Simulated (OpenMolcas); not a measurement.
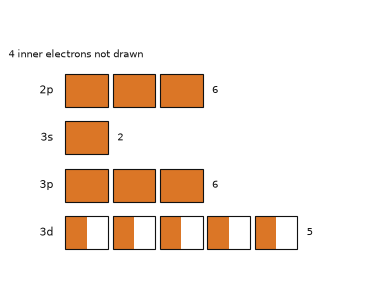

The outer shells of the leading configuration of the lowest level: a box for each of the 2l + 1 orbitals, shaded by the share of the shell that is filled, with the electron count at the right.

**Multiconfigurational calculation: Mn²⁺ (part 1 of 2)**

System: Mn²⁺, among 6 point charges of −2 e at 1.82 Å, trigonal antiprism (D3d), axial distortion 1.04, whose field is part of the energies.
Method: state-averaged CASSCF, active space 5 electrons in the shell 3d, basis ANO-RCC-VTZP, DKH2 scalar Hamiltonian, spin-orbit coupling by RASSI with atomic mean-field integrals (OpenMolcas).

## Input file
```
&GATEWAY
Coord
1

Mn 0.0 0.0 0.0
Basis=ANO-RCC-VTZP
Group=XYZ
NoMove
AngMom=0.0 0.0 0.0
AMFI
XField
3 Angstrom 0
0.000000 1.525082 0.993239 -2.000000
1.320760 -0.762541 0.993239 -2.000000
1.320760 0.762541 -0.993239 -2.000000
&SEWARD
&RASSCF
FileOrb=start.orb
Symmetry=1
Spin=6
nActEl=5 0 0
Inactive=3 6
Ras2=5 0
CIRoot=1 1 1
SDav=1
CIMx=300
Iter=120 100
PrWF=0.3
OrbListing=Nothing
MaxOrb=0
SupSym
1
15 4 5 6 7 8 12 13 14 15 16 17 18 19 20 21
0
LevShft=1.5
>>> COPY $Project.JobIph JOB001
&RASSCF
FileOrb=start.orb
Symmetry=1
Spin=4
nActEl=5 0 0
Inactive=3 6
Ras2=5 0
CIRoot=24 24 1
SDav=24
CIMx=300
Iter=120 100
PrWF=0.3
OrbListing=Nothing
MaxOrb=0
SupSym
1
15 4 5 6 7 8 12 13 14 15 16 17 18 19 20 21
0
>>> COPY $Project.JobIph JOB002
&RASSCF
FileOrb=start.orb
Symmetry=1
Spin=2
nActEl=5 0 0
Inactive=3 6
Ras2=5 0
CIRoot=75 75 1
SDav=75
CIMx=300
Iter=120 100
PrWF=0.3
OrbListing=Nothing
MaxOrb=0
SupSym
1
15 4 5 6 7 8 12 13 14 15 16 17 18 19 20 21
0
>>> COPY $Project.JobIph JOB003
&RASSI
NrOfJobIphs=3 1 24 75
1
1 2 3 4 5 6 7 8 9 10 11 12 13 14 15 16 17 18 19 20 21 22 23 24
1 2 3 4 5 6 7 8 9 10 11 12 13 14 15 16 17 18 19 20 21 22 23 24 25 26 27
28 29 30 31 32 33 34 35 36 37 38 39 40 41 42 43 44 45 46 47 48 49 50 51
52 53 54 55 56 57 58 59 60 61 62 63 64 65 66 67 68 69 70 71 72 73 74 75
IphNames
JOB001
JOB002
JOB003
EJob
SpinOrbit
DIPRint=1.0
SOCoupling=1000.0
Subsets=2
Property=9
'ANGMOM' 1 'ANGMOM' 2 'ANGMOM' 3 'MLTPL  1' 1 'MLTPL  1' 2 'MLTPL  1' 3
'AMFI' 1 'AMFI' 2 'AMFI' 3
SOProperty=3
'ANGMOM' 1 'ANGMOM' 2 'ANGMOM' 3
```

The file start.orb holds starting orbitals from an earlier step. A driver script formed the levels outside the program, from RASSI's spin-orbit matrix and the active-space energies, averaged over the components of each term or state.

Run as:
```bash
OMP_NUM_THREADS=1 MOLCAS_MEM=1689 MOLCAS_PROJECT=a pymolcas a.inp > a.log  # once for each step of the input, in one work folder
```

## Log (extracts)
```
--- SEWARD ---
Basis set label: MN.ANO-RCC...6S5P3D2F1G.

      Electronic valence basis set:
      ------------------
      Associated Effective Charge  25.000000 au
      Associated Actual Charge     25.000000 au
      Nuclear Model: Point charge

      Shell  nPrim  nBasis  Cartesian Spherical Contaminant
         s      21       6        X
         p      15       5        X
         d      10       3                 X
         f       6       2                 X
         g       4       1                 X
                  Relativistic Douglas-Kroll-Hess integrals:
                    - DKH order of Hamiltonian: 2
                    - DKH order of Properties : 0
                  Atomic mean-field integrals
--- RASSCF ---
Wave function specifications:
      -----------------------------

      Number of closed shell electrons          18
      Number of electrons in active shells       5
      Max number of holes in RAS1 space          0
      Max nr of electrons in RAS3 space          0
      Number of inactive orbitals                9
      Number of active orbitals                  5
      Number of secondary orbitals              45
      Spin quantum number                      2.5
      State symmetry                             1
Orbital specifications:
      -----------------------

      Symmetry species                           1   2
                                                ag  au
      Frozen orbitals                            0   0
      Inactive orbitals                          3   6
      Active orbitals                            5   0
      RAS1 orbitals                              0   0
      RAS2 orbitals                              5   0
      RAS3 orbitals                              0   0
      Secondary orbitals                        22  23
      Deleted orbitals                           0   0
      Number of basis functions                 30  29
      Number of CSFs                             1
      Number of root(s) required                 1
      Iter CI   SX   CI       RASSCF       Energy    max ROT     max BLB   max BLB  Level Ln srch  Step   QN
          iter iter root      energy       change     param      element    value   shift minimum  type update
 Nr of preliminary CI iterations:   1
      Total energies have been shifted. Add                -1000.00 au
        1   1   14    1  -163.57662278    0.00E+00   5.66E-02    7  15 1  9.25E-02*  0.51   0.00    SX    NO
        2   1   14    1  -163.60445492   -2.78E-02* -3.63E-02    6  12 2  6.96E-02*  0.55   0.00    SX    NO
        3   1   13    1  -163.61060587   -6.15E-03* -9.56E-03    5  11 2 -2.73E-02*  0.51   0.00    SX    NO
        4   1   13    1  -163.61203781   -1.43E-03*  1.13E-02    6  14 1 -1.15E-02*  0.52   0.00    SX    NO
        5   1   12    1  -163.61239809   -3.60E-04*  5.99E-03    6  12 2 -7.55E-03*  0.51   1.06    QN   YES
        6   1   11    1  -163.61251792   -1.20E-04* -2.99E-03    6  12 2 -2.85E-03*  0.51   1.38    QN   YES
        7   1    9    1  -163.61253052   -1.26E-05* -8.20E-04    6  14 1 -4.88E-04*  0.50   1.09    QN   YES
        8   1    9    1  -163.61253146   -9.40E-07*  9.01E-04    6  14 1 -3.00E-04*  0.50   2.10    LS   YES
        9   1    9    1  -163.61253182   -3.56E-07* -2.02E-04    6  12 2  3.95E-04*  0.50   1.00    QN   YES
       10   1    8    1  -163.61253209   -2.73E-07* -1.38E-04    6  12 2  1.65E-04*  0.50   1.68    LS   YES
       11   1    7    1  -163.61253215   -5.40E-08*  6.81E-05    5  13 1  6.78E-05   0.50   1.00    QN   YES
       12   1    7    1  -163.61253217   -2.00E-08* -2.94E-05    8  16 1  2.03E-05   0.50   1.42    QN   YES
       13   1    5    1  -163.61253217   -1.99E-09  -1.54E-06    8  18 1  1.22E-06   0.50   1.01    QN   YES
      Convergence after 13 iterations
       14   1    5    1  -163.61253217   -1.89E-11  -1.54E-06    7  15 1 -8.05E-07   0.50   1.01    QN   YES
      Natural orbitals and occupation numbers for root  1
      sym 1:   1.000000   1.000000   1.000000   1.000000   1.000000
::    RASSCF root number  1 Total energy:  -1163.61253217
--- RASSCF ---
Wave function specifications:
      -----------------------------

      Number of closed shell electrons          18
      Number of electrons in active shells       5
      Max number of holes in RAS1 space          0
      Max nr of electrons in RAS3 space          0
      Number of inactive orbitals                9
      Number of active orbitals                  5
      Number of secondary orbitals              45
      Spin quantum number                      1.5
      State symmetry                             1
Orbital specifications:
      -----------------------

      Symmetry species                           1   2
                                                ag  au
      Frozen orbitals                            0   0
      Inactive orbitals                          3   6
      Active orbitals                            5   0
      RAS1 orbitals                              0   0
      RAS2 orbitals                              5   0
      RAS3 orbitals                              0   0
      Secondary orbitals                        22  23
      Deleted orbitals                           0   0
      Number of basis functions                 30  29
      Number of CSFs                            24
      Number of root(s) required                24
      Iter CI   SX   CI       RASSCF       Energy    max ROT     max BLB   max BLB  Level Ln srch  Step   QN
          iter iter root      energy       change     param      element    value   shift minimum  type update
 Nr of preliminary CI iterations:   1
      Total energies have been shifted. Add                -1000.00 au
        1   1   15    0  -163.43346018    0.00E+00   1.24E-01*   7  15 1 -2.23E-02*  0.00   0.00    SX    NO
        2   1   17    0  -163.41472059    1.87E-02* -1.71E-01*   4  12 2 -9.74E-02*  0.00   0.00    SX    NO
        3   1   23    0  -163.41004649    4.67E-03*  3.77E-01*   4  12 2  1.51E-01*  0.00   0.00    SX    NO
        4   1   13    0  -163.14294345    2.67E-01* -3.05E-01*   4  12 2 -3.71E-01*  0.00   0.00    SX    NO
        5   1   21    0  -163.33675222   -1.94E-01*  8.02E-02    4  12 2  3.79E-01*  0.00   0.66    QN   YES
        6   1   18    0  -163.41965820   -8.29E-02*  7.77E-02    4  12 2  8.76E-02*  0.00   1.10    QN   YES
        7   1   18    0  -163.43571827   -1.61E-02*  9.16E-03    1  12 2  1.75E-02*  0.00   1.00    QN   YES
        8   1   17    0  -163.43622777   -5.10E-04* -4.19E-03    6  14 1  3.68E-03*  0.00   1.12    QN   YES
        9   1   17    0  -163.43625280   -2.50E-05*  1.87E-03    1  12 2 -1.07E-03*  0.00   0.74    QN   YES
       10   1   14    0  -163.43625724   -4.45E-06* -6.11E-04    6  19 1  2.61E-04*  0.00   0.87    QN   YES
       11   1   13    0  -163.43625746   -2.17E-07* -1.23E-04    6  19 1 -9.49E-05   0.00   0.83    QN   YES
       12   1    7    0  -163.43625748   -1.65E-08*  9.43E-06    1  12 2 -5.37E-06   0.00   0.95    QN   YES
       13   1    7    0  -163.43625748   -1.31E-10  -2.54E-06    4  20 1  1.44E-06   0.00   0.82    QN   YES
      Convergence after 13 iterations
       14   1    7    0  -163.43625748   -1.32E-11  -2.54E-06    5  18 1  3.38E-07   0.00   0.82    QN   YES
      Natural orbitals and occupation numbers for root  1
      sym 1:   0.825268   0.225298   1.759860   1.174732   1.014842
      Natural orbitals and occupation numbers for root  2
      sym 1:   1.181927   0.818353   1.763884   0.232402   1.003434
      Natural orbitals and occupation numbers for root  3
      sym 1:   1.473084   0.526916   1.000000   0.526916   1.473084
::    RASSCF root number  1 Total energy:  -1163.50279735
::    RASSCF root number  2 Total energy:  -1163.50279734
::    RASSCF root number  3 Total energy:  -1163.50046081
::    RASSCF root number  4 Total energy:  -1163.48480825
::    RASSCF root number  5 Total energy:  -1163.48480825
::    RASSCF root number  6 Total energy:  -1163.48204720
::    RASSCF root number  7 Total energy:  -1163.47776760
::    RASSCF root number  8 Total energy:  -1163.47776760
::    RASSCF root number  9 Total energy:  -1163.47346560
::    RASSCF root number 10 Total energy:  -1163.45541301
::    RASSCF root number 11 Total energy:  -1163.45541301
::    RASSCF root number 12 Total energy:  -1163.45456100
::    RASSCF root number 13 Total energy:  -1163.43905629
::    RASSCF root number 14 Total energy:  -1163.43905628
::    RASSCF root number 15 Total energy:  -1163.42662799
::    RASSCF root number 16 Total energy:  -1163.42662797
::    RASSCF root number 17 Total energy:  -1163.42276798
::    RASSCF root number 18 Total energy:  -1163.38826214
::    RASSCF root number 19 Total energy:  -1163.37870968
::    RASSCF root number 20 Total energy:  -1163.37870967
::    RASSCF root number 21 Total energy:  -1163.35952532
::    RASSCF root number 22 Total energy:  -1163.35559153
::    RASSCF root number 23 Total energy:  -1163.35156882
::    RASSCF root number 24 Total energy:  -1163.35156879
--- RASSCF ---
Wave function specifications:
      -----------------------------

      Number of closed shell electrons          18
      Number of electrons in active shells       5
      Max number of holes in RAS1 space          0
      Max nr of electrons in RAS3 space          0
      Number of inactive orbitals                9
      Number of active orbitals                  5
      Number of secondary orbitals              45
      Spin quantum number                      0.5
      State symmetry                             1
Orbital specifications:
      -----------------------

      Symmetry species                           1   2
                                                ag  au
      Frozen orbitals                            0   0
      Inactive orbitals                          3   6
      Active orbitals                            5   0
      RAS1 orbitals                              0   0
      RAS2 orbitals                              5   0
      RAS3 orbitals                              0   0
      Secondary orbitals                        22  23
      Deleted orbitals                           0   0
      Number of basis functions                 30  29
      Number of CSFs                            75
      Number of root(s) required                75
      Iter CI   SX   CI       RASSCF       Energy    max ROT     max BLB   max BLB  Level Ln srch  Step   QN
          iter iter root      energy       change     param      element    value   shift minimum  type update
 Nr of preliminary CI iterations:   1
      Total energies have been shifted. Add                -1000.00 au
        1   1   15    0  -163.33216418    0.00E+00   5.32E-02    8  16 1 -1.30E-02*  0.00   0.00    SX    NO
        2   1   18    0  -163.32817245    3.99E-03*  9.32E-02    4  12 2 -4.97E-02*  0.00   0.00    SX    NO
        3   1   23    0  -163.32104864    7.12E-03*  2.35E-01*   4  12 2  8.95E-02*  0.00   0.00    SX    NO
        4   1   14    0  -163.20747234    1.14E-01* -2.32E-01*   4  12 2 -2.41E-01*  0.00   0.00    SX    NO
        5   1   23    0  -163.26657658   -5.91E-02* -1.22E-01*   4  12 2  2.95E-01*  0.00   0.57    SX   YES
        6   1   17    0  -163.32072090   -5.41E-02* -4.18E-02    6  19 1  3.16E-02*  0.00   0.81    QN   YES
        7   1   18    0  -163.32990409   -9.18E-03* -3.60E-02    5  11 2 -3.41E-02*  0.00   1.26    QN   YES
        8   1   16    0  -163.33280134   -2.90E-03*  2.73E-03    6  10 2 -2.04E-02*  0.00   1.03    QN   YES
        9   1   16    0  -163.33312170   -3.20E-04* -2.97E-03    4  12 2 -5.33E-03*  0.00   1.30    QN   YES
       10   1   14    0  -163.33314808   -2.64E-05*  9.33E-04    4  12 2 -4.73E-04*  0.00   0.87    QN   YES
       11   1   13    0  -163.33314994   -1.86E-06* -2.15E-04    4  12 2  2.55E-04*  0.00   0.83    QN   YES
       12   1    9    0  -163.33315006   -1.21E-07*  1.18E-05    4  12 2 -2.96E-05   0.00   0.97    QN   YES
       13   1    7    0  -163.33315006   -6.60E-10  -4.06E-06    6  10 2 -2.73E-06   0.00   0.97    QN   YES
      Convergence after 13 iterations
       14   1    7    0  -163.33315006   -2.36E-11  -4.06E-06    6  10 2  5.67E-07   0.00   0.97    QN   YES
      Natural orbitals and occupation numbers for root  1
      sym 1:   0.109288   0.097782   1.868930   1.029394   1.894605
      Natural orbitals and occupation numbers for root  2
      sym 1:   0.078389   0.129570   1.874676   1.889225   1.028140
      Natural orbitals and occupation numbers for root  3
      sym 1:   0.098768   1.897926   0.098768   1.006611   1.897926
::    RASSCF root number  1 Total energy:  -1163.45269929
::    RASSCF root number  2 Total energy:  -1163.45269928
::    RASSCF root number  3 Total energy:  -1163.45185580
::    RASSCF root number  4 Total energy:  -1163.44233860
::    RASSCF root number  5 Total energy:  -1163.43694545
::    RASSCF root number  6 Total energy:  -1163.43694544
::    RASSCF root number  7 Total energy:  -1163.43460139
::    RASSCF root number  8 Total energy:  -1163.43460139
::    RASSCF root number  9 Total energy:  -1163.43400570
::    RASSCF root number 10 Total energy:  -1163.43380233
::    RASSCF root number 11 Total energy:  -1163.42866707
::    RASSCF root number 12 Total energy:  -1163.42866707
::    RASSCF root number 13 Total energy:  -1163.41537941
::    RASSCF root number 14 Total energy:  -1163.41097651
::    RASSCF root number 15 Total energy:  -1163.41097651
::    RASSCF root number 16 Total energy:  -1163.40678962
::    RASSCF root number 17 Total energy:  -1163.40584287
::    RASSCF root number 18 Total energy:  -1163.40584286
::    RASSCF root number 19 Total energy:  -1163.40497736
::    RASSCF root number 20 Total energy:  -1163.39933840
::    RASSCF root number 21 Total energy:  -1163.39933838
::    RASSCF root number 22 Total energy:  -1163.38522047
::    RASSCF root number 23 Total energy:  -1163.38522047
::    RASSCF root number 24 Total energy:  -1163.38483060
::    RASSCF root number 25 Total energy:  -1163.38005440
::    RASSCF root number 26 Total energy:  -1163.37604476
::    RASSCF root number 27 Total energy:  -1163.37604476
::    RASSCF root number 28 Total energy:  -1163.37176910
::    RASSCF root number 29 Total energy:  -1163.36813571
::    RASSCF root number 30 Total energy:  -1163.36806981
```

(Continued in part 2.) Outcome of the run: converged.

Timing: the OpenMolcas run behind this took 35 s of wall time on one thread of Arm Neoverse V2. The host was shared, so the time is rough.
